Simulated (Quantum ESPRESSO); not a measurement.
# Simulated XPS, UPS and emission spectra of TiCo, part 3 of 15

What would valence photoemission of TiCo look like, and what sets its shape?

Quantum ESPRESSO 7.5; DFT, PBEsol, plane waves, ultrasoft GBRV pseudopotentials, scalar-relativistic (the session's first sound run).

So far: Starting point; The base run: self-consistent run; The base run: levels for the DOS.

**4. Projected DOS and spectra**

projwfc.x splits the states by atom and shell, which the spectra need, since each shell has its own cross section.

Contents of projwfc.in:

```
&projwfc
  prefix = 'pes'
  outdir = './tmp'
  filpdos = 'pes'
  ngauss = 0
  degauss = 0.00735
  DeltaE = 0.05
  Emin = -19.57
  Emax = 28.43
/
```

The run is started by

```bash
> OMP_NUM_THREADS=1 mpirun -n 4 projwfc.x -nk 4 -in projwfc.in > projwfc.out
```

What it wrote:

```text
[banner, memory and clock lines left out]
Program PROJWFC v.7.5 starts

          URL

     ./tmp/pes.save/

     IMPORTANT: XC functional enforced from input :
     Exchange-correlation= PBESOL
                           (   1   4  10   8   0   0   0)
     Any further DFT definition will be discarded
     Please, verify this is what you really want

     G-vector sticks info

     Check: negative core charge=   -0.000039

     negative rho (up, down):  9.616E-04 9.391E-04

     Gaussian broadening (read from input): ngauss,degauss=   0    0.007350

     Calling projwave ....

  Problem Sizes
  natomwfc =           23
  nbnd     =           24
  nkstot   =          572
  npwx     =          804
  nkb      =           36

     Atomic states used for projection
     (read from pseudopotential files):

     state #   1: atom   1 (Co ), wfc  1 (l=0 m= 1)
     state #   2: atom   1 (Co ), wfc  2 (l=1 m= 1)
     state #   3: atom   1 (Co ), wfc  2 (l=1 m= 2)
     state #   4: atom   1 (Co ), wfc  2 (l=1 m= 3)
     state #   5: atom   1 (Co ), wfc  3 (l=2 m= 1)
     state #   6: atom   1 (Co ), wfc  3 (l=2 m= 2)
     state #   7: atom   1 (Co ), wfc  3 (l=2 m= 3)
     state #   8: atom   1 (Co ), wfc  3 (l=2 m= 4)
     state #   9: atom   1 (Co ), wfc  3 (l=2 m= 5)
     state #  10: atom   1 (Co ), wfc  4 (l=0 m= 1)
     state #  11: atom   1 (Co ), wfc  5 (l=1 m= 1)
     state #  12: atom   1 (Co ), wfc  5 (l=1 m= 2)
     state #  13: atom   1 (Co ), wfc  5 (l=1 m= 3)
     state #  14: atom   2 (Ti ), wfc  1 (l=0 m= 1)
     state #  15: atom   2 (Ti ), wfc  2 (l=1 m= 1)
     state #  16: atom   2 (Ti ), wfc  2 (l=1 m= 2)
     state #  17: atom   2 (Ti ), wfc  2 (l=1 m= 3)
     state #  18: atom   2 (Ti ), wfc  3 (l=0 m= 1)
     state #  19: atom   2 (Ti ), wfc  4 (l=2 m= 1)
     state #  20: atom   2 (Ti ), wfc  4 (l=2 m= 2)
     state #  21: atom   2 (Ti ), wfc  4 (l=2 m= 3)
     state #  22: atom   2 (Ti ), wfc  4 (l=2 m= 4)
     state #  23: atom   2 (Ti ), wfc  4 (l=2 m= 5)

 k =   0.0000000000  0.0000000000  0.0000000000
==== e(   1) =   -79.01163 eV ====
     psi = 0.954*[#   1]+0.045*[#  18]
    |psi|^2 = 1.000
==== e(   2) =   -42.40953 eV ====
     psi = 0.333*[#   2]+0.333*[#   3]+0.333*[#   4]
    |psi|^2 = 1.000
==== e(   3) =   -42.40953 eV ====
     psi = 0.333*[#   2]+0.333*[#   3]+0.333*[#   4]
    |psi|^2 = 1.000
==== e(   4) =   -42.40953 eV ====
     psi = 0.333*[#   2]+0.333*[#   3]+0.333*[#   4]
    |psi|^2 = 1.000
==== e(   5) =   -40.44687 eV ====
     psi = 0.939*[#  14]+0.056*[#  10]+0.005*[#  18]
    |psi|^2 = 1.000
==== e(   6) =   -16.65262 eV ====
     psi = 0.329*[#  15]+0.329*[#  16]+0.329*[#  17]+0.004*[#  11]+0.004*[#  12]
          +0.004*[#  13]
    |psi|^2 = 1.000
==== e(   7) =   -16.65262 eV ====
     psi = 0.329*[#  15]+0.329*[#  16]+0.329*[#  17]+0.004*[#  11]+0.004*[#  12]
          +0.004*[#  13]
    |psi|^2 = 1.000
==== e(   8) =   -16.65262 eV ====
     psi = 0.329*[#  15]+0.329*[#  16]+0.329*[#  17]+0.004*[#  11]+0.004*[#  12]
          +0.004*[#  13]
    |psi|^2 = 1.000
==== e(   9) =     8.67197 eV ====
     psi = 0.518*[#  18]+0.418*[#  10]+0.044*[#  14]+0.020*[#   1]
    |psi|^2 = 1.000
==== e(  10) =    12.30351 eV ====
     psi = 0.347*[#   5]+0.347*[#   8]+0.141*[#  19]+0.141*[#  22]
    |psi|^2 = 0.977
==== e(  11) =    12.30351 eV ====
     psi = 0.347*[#   5]+0.347*[#   8]+0.141*[#  19]+0.141*[#  22]
    |psi|^2 = 0.977
==== e(  12) =    14.51856 eV ====
     psi = 0.302*[#   6]+0.302*[#   7]+0.302*[#   9]+0.031*[#  20]+0.031*[#  21]
          +0.031*[#  23]
    |psi|^2 = 0.998
==== e(  13) =    14.51856 eV ====
     psi = 0.302*[#   6]+0.302*[#   7]+0.302*[#   9]+0.031*[#  20]+0.031*[#  21]
          +0.031*[#  23]
    |psi|^2 = 0.998
==== e(  14) =    14.51856 eV ====
     psi = 0.302*[#   6]+0.302*[#   7]+0.302*[#   9]+0.031*[#  20]+0.031*[#  21]
          +0.031*[#  23]
    |psi|^2 = 0.998
==== e(  15) =    16.96723 eV ====
     psi = 0.342*[#  19]+0.342*[#  22]+0.150*[#   5]+0.150*[#   8]
    |psi|^2 = 0.985
==== e(  16) =    16.96723 eV ====
     psi = 0.342*[#  19]+0.342*[#  22]+0.150*[#   5]+0.150*[#   8]
    |psi|^2 = 0.985
[...]
psi = 0.301*[#  20]+0.301*[#  21]+0.301*[#  23]+0.031*[#   6]+0.031*[#   7]
          +0.031*[#   9]
[...]
psi = 0.301*[#  20]+0.301*[#  21]+0.301*[#  23]+0.031*[#   6]+0.031*[#   7]
          +0.031*[#   9]
[...]
psi = 0.301*[#  20]+0.301*[#  21]+0.301*[#  23]+0.031*[#   6]+0.031*[#   7]
          +0.031*[#   9]
[...]
psi = 0.312*[#  11]+0.312*[#  12]+0.312*[#  13]+0.004*[#  15]+0.004*[#  16]
          +0.004*[#  17]
[...]
psi = 0.312*[#  11]+0.312*[#  12]+0.312*[#  13]+0.004*[#  15]+0.004*[#  16]
          +0.004*[#  17]
[...]
psi = 0.312*[#  11]+0.312*[#  12]+0.312*[#  13]+0.004*[#  15]+0.004*[#  16]
          +0.004*[#  17]
[...]
psi = 0.015*[#  19]+0.015*[#  22]+0.002*[#   5]+0.002*[#   8]
[...]
psi = 0.015*[#  19]+0.015*[#  22]+0.002*[#   5]+0.002*[#   8]
[...]
k =   0.0000000000  0.0000000000  0.0500000000
[...]
psi = 0.955*[#   1]+0.044*[#  18]
[...]
psi = 0.333*[#   2]+0.333*[#   3]+0.333*[#   4]
[...]
psi = 0.333*[#   2]+0.333*[#   3]+0.333*[#   4]
[...]
psi = 0.333*[#   2]+0.333*[#   3]+0.333*[#   4]
[...]
psi = 0.936*[#  14]+0.053*[#  10]+0.004*[#  18]+0.002*[#  11]+0.002*[#  12]
          +0.002*[#  13]
[...]
psi = 0.329*[#  15]+0.329*[#  16]+0.329*[#  17]+0.004*[#  11]+0.004*[#  12]
          +0.004*[#  13]
[...]
psi = 0.329*[#  15]+0.329*[#  16]+0.329*[#  17]+0.004*[#  11]+0.004*[#  12]
          +0.004*[#  13]
[...]
psi = 0.329*[#  15]+0.329*[#  16]+0.329*[#  17]+0.004*[#  11]+0.004*[#  12]
          +0.004*[#  13]
[...]
+0.003*[#  12]+0.003*[#  13]
[...]
psi = 0.348*[#   5]+0.348*[#   8]+0.140*[#  19]+0.140*[#  22]
[...]
+0.002*[#  12]+0.002*[#  13]
[...]
psi = 0.343*[#  19]+0.343*[#  22]+0.149*[#   5]+0.149*[#   8]
[...]
+0.001*[#  12]+0.001*[#  13]
[...]
+0.031*[#   9]+0.002*[#  11]+0.002*[#  12]+0.002*[#  13]
[...]
+0.031*[#   9]+0.002*[#  11]+0.002*[#  12]+0.002*[#  13]
[...]
+0.004*[#  22]+0.004*[#  15]+0.004*[#  16]+0.004*[#  17]+0.001*[#   1]
[...]
+0.002*[#  15]+0.002*[#  16]+0.002*[#  17]
[...]
+0.026*[#  13]+0.005*[#  19]+0.005*[#  22]
[...]
k =   0.0000000000  0.0000000000  0.4000000000
[...]
psi = 0.994*[#   1]+0.004*[#  18]
[...]
+0.001*[#  11]+0.001*[#  12]+0.001*[#  13]
[...]
+0.002*[#  15]+0.002*[#  16]+0.002*[#  17]
[...]
+0.002*[#  16]+0.002*[#  17]+0.001*[#  18]
[...]
+0.018*[#  13]+0.002*[#  19]+0.002*[#  22]
[...]
k =   0.0000000000  0.0000000000  0.4500000000
[...]
psi = 0.998*[#   1]+0.001*[#  18]
[...]
+0.002*[#  11]+0.002*[#  12]+0.002*[#  13]
[...]
+0.002*[#   2]+0.002*[#   3]+0.002*[#   4]
[...]
psi = 0.008*[#   5]+0.008*[#   8]
[...]
k =   0.0000000000  0.0000000000 -0.5000000000
[...]
psi = 1.000*[#   1]
[...]
psi = 0.492*[#   5]+0.492*[#   8]
[...]
psi = 0.484*[#  19]+0.484*[#  22]
[...]
psi = 0.008*[#   5]+0.008*[#   8]
[...]
k =   0.0000000000  0.0500000000  0.0500000000
[...]
psi = 0.955*[#   1]+0.043*[#  18]
[...]
k =   0.0000000000  0.0500000000  0.1000000000
[...]
psi = 0.332*[#   2]+0.332*[#   3]+0.332*[#   4]+0.001*[#  18]
[...]
psi = 0.347*[#  19]+0.347*[#  22]+0.144*[#   5]+0.144*[#   8]
[...]
k =   0.0000000000  0.0500000000  0.1500000000
[...]
psi = 0.353*[#  19]+0.353*[#  22]+0.136*[#   5]+0.136*[#   8]
[...]
k =   0.0000000000  0.0500000000  0.2000000000
[...]
k =   0.0000000000  0.0500000000  0.2500000000
[...]
k =   0.0000000000  0.0500000000  0.3000000000
[...]
k =   0.0000000000  0.0500000000  0.3500000000
[...]
k =   0.0000000000  0.0500000000  0.4000000000
[...]
psi = 0.993*[#   1]+0.004*[#  18]
[...]
k =   0.0000000000  0.0500000000  0.4500000000
[...]
psi = 0.997*[#   1]+0.001*[#  18]
[...]
psi = 0.322*[#  15]+0.322*[#  16]+0.322*[#  17]+0.030*[#  10]
[...]
k =   0.0000000000  0.0500000000 -0.5000000000
[...]
psi = 0.999*[#   1]
[...]
psi = 0.322*[#  15]+0.322*[#  16]+0.322*[#  17]+0.031*[#  10]
[...]
+0.015*[#  21]+0.015*[#  23]+0.001*[#   5]+0.001*[#   8]
[...]
+0.028*[#  23]+0.001*[#   2]+0.001*[#   3]+0.001*[#   4]
[...]
k =   0.0000000000  0.1000000000  0.1000000000
[...]
+0.018*[#   9]+0.013*[#  11]+0.013*[#  12]+0.013*[#  13]
[...]
k =   0.0000000000  0.1000000000  0.1500000000
[...]
psi = 0.333*[#   2]+0.333*[#   3]+0.333*[#   4]
[...]
psi = 0.332*[#   2]+0.332*[#   3]+0.332*[#   4]
[...]
psi = 0.432*[#  18]+0.389*[#  10]+0.043*[#  14]+0
[... cut ...]
*[#  15]+0.002*[#  16]+0.002*[#  17]+0.002*[#  10]
[...]
+0.007*[#  10]+0.002*[#  15]+0.002*[#  16]+0.002*[#  17]
[...]
k =   0.3500000000  0.3500000000  0.4000000000
[...]
psi = 0.332*[#   2]+0.332*[#   3]+0.332*[#   4]+0.001*[#  14]
[...]
psi = 0.333*[#   2]+0.333*[#   3]+0.333*[#   4]
[...]
psi = 0.333*[#   2]+0.333*[#   3]+0.333*[#   4]
[...]
+0.001*[#  13]+0.001*[#   6]+0.001*[#   7]+0.001*[#   9]
[...]
+0.004*[#   9]+0.003*[#  10]+0.002*[#  19]+0.002*[#  22]
[...]
+0.014*[#  20]+0.014*[#  21]+0.014*[#  23]+0.002*[#  18]
[...]
+0.002*[#  17]
[...]
+0.003*[#   7]+0.003*[#   9]+0.001*[#  19]+0.001*[#  22]
[...]
k =   0.3500000000  0.3500000000  0.4500000000
[...]
psi = 0.332*[#   2]+0.332*[#   3]+0.332*[#   4]+0.001*[#  14]
[...]
psi = 0.333*[#   2]+0.333*[#   3]+0.333*[#   4]
[...]
psi = 0.333*[#   2]+0.333*[#   3]+0.333*[#   4]
[...]
+0.006*[#  13]
[...]
+0.001*[#   9]
[...]
+0.004*[#   7]+0.004*[#   9]
[...]
+0.015*[#  11]+0.015*[#  12]+0.015*[#  13]
[...]
+0.001*[#  20]+0.001*[#  21]+0.001*[#  23]
[...]
+0.001*[#  12]+0.001*[#  13]
[...]
+0.002*[#  17]
[...]
+0.002*[#  15]+0.002*[#  16]+0.002*[#  17]
[...]
+0.001*[#   7]+0.001*[#   9]
[...]
+0.008*[#   9]+0.003*[#   5]+0.003*[#   8]
[...]
+0.003*[#   9]+0.002*[#   5]+0.002*[#   8]
[...]
+0.004*[#   7]+0.004*[#   9]
[...]
k =   0.3500000000  0.3500000000 -0.5000000000
[...]
psi = 0.332*[#   2]+0.332*[#   3]+0.332*[#   4]+0.001*[#  14]
[...]
psi = 0.333*[#   2]+0.333*[#   3]+0.333*[#   4]
[...]
psi = 0.333*[#   2]+0.333*[#   3]+0.333*[#   4]
[...]
+0.006*[#  13]
[...]
+0.001*[#   9]
[...]
+0.005*[#  13]+0.002*[#  18]
[...]
+0.025*[#   5]+0.025*[#   8]
[...]
+0.002*[#  15]+0.002*[#  16]+0.002*[#  17]
[...]
+0.082*[#  11]+0.082*[#  12]+0.082*[#  13]
[...]
+0.004*[#   7]+0.004*[#   9]+0.003*[#  15]+0.003*[#  16]+0.003*[#  17]
          +0.002*[#  14]
[...]
psi = 0.456*[#   5]+0.456*[#   8]+0.017*[#  20]+0.017*[#  21]+0.017*[#  23]
          +0.013*[#  10]+0.005*[#  11]+0.005*[#  12]+0.005*[#  13]+0.003*[#   6]
          +0.003*[#   7]+0.003*[#   9]
    |psi|^2 = 0.999
==== e(  16) =    16.67169 eV ====
     psi = 0.364*[#   5]+0.364*[#   8]+0.076*[#  20]+0.076*[#  21]+0.076*[#  23]
          +0.014*[#  11]+0.014*[#  12]+0.014*[#  13]
    |psi|^2 = 0.999
==== e(  17) =    18.70002 eV ====
     psi = 0.444*[#  19]+0.444*[#  22]+0.029*[#   6]+0.029*[#   7]+0.029*[#   9]

    |psi|^2 = 0.975
==== e(  18) =    19.21708 eV ====
     psi = 0.435*[#  19]+0.435*[#  22]+0.021*[#   6]+0.021*[#   7]+0.021*[#   9]
          +0.016*[#  20]+0.016*[#  21]+0.016*[#  23]+0.008*[#  18]+0.001*[#  11]
          +0.001*[#  12]+0.001*[#  13]
    |psi|^2 = 0.992
==== e(  19) =    22.09749 eV ====
     psi = 0.118*[#  20]+0.118*[#  21]+0.118*[#  23]+0.114*[#  11]+0.114*[#  12]
          +0.114*[#  13]+0.067*[#  10]+0.032*[#   6]+0.032*[#   7]+0.032*[#   9]
          +0.002*[#  15]+0.002*[#  16]+0.002*[#  17]+0.002*[#   5]+0.002*[#   8]

    |psi|^2 = 0.870
==== e(  20) =    22.13963 eV ====
     psi = 0.162*[#  18]+0.104*[#  11]+0.104*[#  12]+0.104*[#  13]+0.085*[#  20]
          +0.085*[#  21]+0.085*[#  23]+0.046*[#  19]+0.046*[#  22]+0.039*[#   6]
          +0.039*[#   7]+0.039*[#   9]+0.002*[#  15]+0.002*[#  16]+0.002*[#  17]

    |psi|^2 = 0.944
==== e(  21) =    24.87304 eV ====
     psi = 0.743*[#  10]+0.045*[#  11]+0.045*[#  12]+0.045*[#  13]+0.011*[#  20]
          +0.011*[#  21]+0.011*[#  23]+0.007*[#   1]+0.001*[#   6]+0.001*[#   7]
          +0.001*[#   9]
    |psi|^2 = 0.924
==== e(  22) =    26.25794 eV ====
     psi = 0.021*[#  19]+0.021*[#  22]+0.010*[#   6]+0.010*[#   7]+0.010*[#   9]

    |psi|^2 = 0.074
==== e(  23) =    26.53879 eV ====
     psi = 0.23
```

It took 5.3 s on 4 MPI ranks of Arm Neoverse V1, shared host.

Numbers from this step:

| Property | Result |
| --- | --- |
| zero of energy | Fermi level |
| share of occupied states in no projected shell | 0.0063 of the occupied states in the window |
| DOS at the Fermi level | 2.154 states/eV/cell |

The DOS has structure finer than the step of the table below, so its rows give means over 2.5 eV, whole bins alone (the curve runs from -35.2 to 9.33 eV). Peaks (eV: height): total -33.17: 15.6, -2.17: 6.45, 0.53: 4, 2.43: 5; Co 3d -2.17: 4.85, 0.23: 1.60; Ti 3d -2.17: 1.07, 1.03: 2.42, 2.43: 4.18, 3.93: 0.873; Co 4p -3.47: 0.387, -1.47: 0.512, 0.53: 0.388, 9.03: 0.334; Co 4s -4.27: 0.421, 8.43: 0.626.

* holds the states left over by the projection beside any projected weight of its own. The DOS by E, zero at the Fermi level; means over each step; 7 of 8 lines; values in states/eV/cell:

```csv
E (eV),total,Co 3d,Ti 3d,Co 4p,Co 4s,Ti 4s,Ti 4p*
-32.5,2.40,0.00248,7.3e-4,0.0328,0.00714,0.00152,0
-30.0,0,0,0,0,0,0,0
-27.5,0,0,0,0,0,0,0
-25.0,0,0,0,0,0,0,0
-22.5,0,0,0,0,0,0,0
-20.0,0,0,0,0,0,0,0
-17.5,0,0,0,0,0,0,0
-15.0,0,0,0,0,0,0,0
-12.5,0,0,0,0,0,0,0
-10.0,0,0,0,0,0,0,0
-7.5,0.0782,3.0e-4,3.6e-4,0.0114,0.0308,0.0346,7.3e-4
-5.0,0.664,0.144,0.103,0.121,0.193,0.0911,0.0126
-2.5,3.77,2.60,0.642,0.332,0.0684,0.0684,0.0541
0.0,2.42,0.928,1.14,0.265,0.0531,0.00953,0.0299
2.5,1.80,0.231,1.44,0.0941,0.00649,0.0120,0.0197
5.0,0.689,0.0360,0.346,0.229,0.0300,0.0253,0.0228
7.5,0.509,0.0131,0.105,0.156,0.160,0.0330,0.0423
```

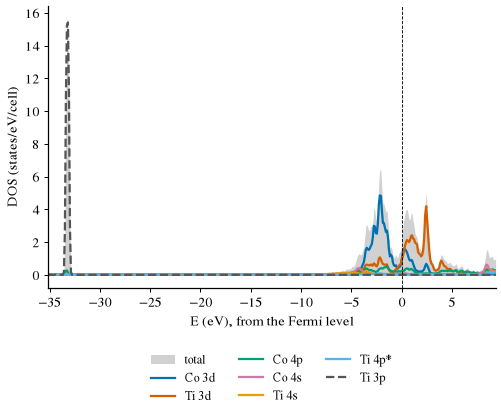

DOS against E.

Sums over each group's atoms; a table of it gives point samples, which can step over narrow peaks. Table of DOS of the group by E, zero at the Fermi level; values in states/eV:

| E (eV) | Co1: Co 3d | Ti2: Ti 3d | Co1: Co 4p | Co1: Co 4s | Ti2: Ti 4s | Ti2: Ti 3p |
| --- | --- | --- | --- | --- | --- | --- |
| -10.0 | 0 | 0 | 0 | 0 | 0 | 0 |
| -7.5 | 1.7e-5 | 2.3e-5 | 0.00376 | 0.0300 | 0.0377 | 0 |
| -5.0 | 0.0318 | 0.0270 | 0.120 | 0.157 | 0.100 | 0 |
| -2.5 | 2.65 | 0.559 | 0.193 | 0.0258 | 0.0168 | 0 |
| 0.0 | 0.991 | 0.903 | 0.227 | 0.0601 | 0.0118 | 0 |
| 2.5 | 0.597 | 3.57 | 0.0853 | 0.00545 | 0.0146 | 0 |
| 5.0 | 0.0374 | 0.269 | 0.227 | 0.0355 | 0.0226 | 0 |
| 7.5 | 0.00521 | 0.0300 | 0.120 | 0.0687 | 0.00260 | 0 |

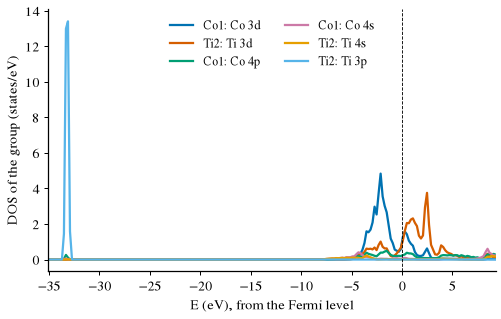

DOS of the group against E.

Simulated valence spectra by photon energy, shown to 13 eV, since a deeper line would dwarf them at some energies; the 100 % can be that line's tail at the edge; this run's widths, added to any smearing of the DOS itself: Gaussian 0.15 eV, Lorentzian 0.2 eV. Table of intensity by binding energy, zero at the Fermi level; values in % of the maximum within 13 eV:

| binding energy (eV) | 21.2 eV | 40.8 eV | 60 eV | 1486.7 eV | 8047.8 eV |
| --- | --- | --- | --- | --- | --- |
| 0 | 21.5 | 16.1 | 13.8 | 10.6 | 14.5 |
| 2 | 92.3 | 92.7 | 92.9 | 93.5 | 81.8 |
| 4 | 25.1 | 20.4 | 18.5 | 20.7 | 88.2 |
| 6 | 1.32 | 1.01 | 0.928 | 3.30 | 34.2 |
| 8 | 0.272 | 0.244 | 0.235 | 0.390 | 2.28 |
| 10 | 0.135 | 0.124 | 0.121 | 0.166 | 0.505 |
| 12 | - | 0.0764 | 0.0750 | 0.117 | 0.320 |

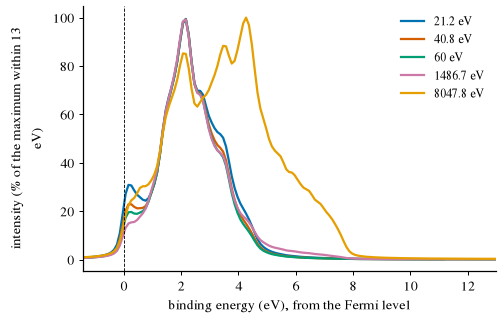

Intensity against binding energy.

Maxima picked by a test of local sharpness, so broad peaks and shoulders can be missing; peaks within 0.45 eV of a curve's cut are left out. Valence peaks, by row:

| photon energy (eV) | binding energy (eV) | height (% of the maximum within 13 eV) | main shell | its share (%) |
| --- | --- | --- | --- | --- |
| 21.2 | 2.145 | 100 | Co 3d | 55.69 |
| 21.2 | 0.1951 | 31.18 | Ti 3d | 76.57 |
| 40.8 | 2.145 | 100 | Co 3d | 74.89 |
| 40.8 | 0.1951 | 23.08 | Ti 3d | 59.36 |
| 60 | 33.2 | 23.88 | Ti 3p | 98.58 |
| 60 | 2.145 | 100 | Co 3d | 82.7 |
| 60 | 0.2451 | 19.78 | Co 3d | 52.55 |
| 1487 | 33.2 | 847.5 | Ti 3p | 99.85 |
| 1487 | 2.145 | 100 | Co 3d | 93.96 |
| 8048 | 33.2 | 2594 | Ti 3p | 99.64 |
| 8048 | 4.245 | 100 | Co 4s | 79 |
| 8048 | 3.495 | 88.8 | Co 4s | 39.4 |
| 8048 | 2.095 | 85.89 | Co 3d | 74.99 |

(Part 3 of 15 ends here.)

[Logs are printed without paths, hosts, clocks, repeated set-up lines and the standing remarks that a program may print on its own settings, such as how far it seeks lower states.]

[Hosts, paths, dates, database ids (printed as entryN), source tags and the programs' standing remarks are cut or masked in the printed files.]

[Maps of the electrostatic potential energy from the unnamed code leave out the sawtooth potential of an applied field or a dipole correction, so their vacuum need not be flat; work functions include it.]

[Peak lists hold at most the 14 tallest peaks of each spectrum; further lines can be left out.]
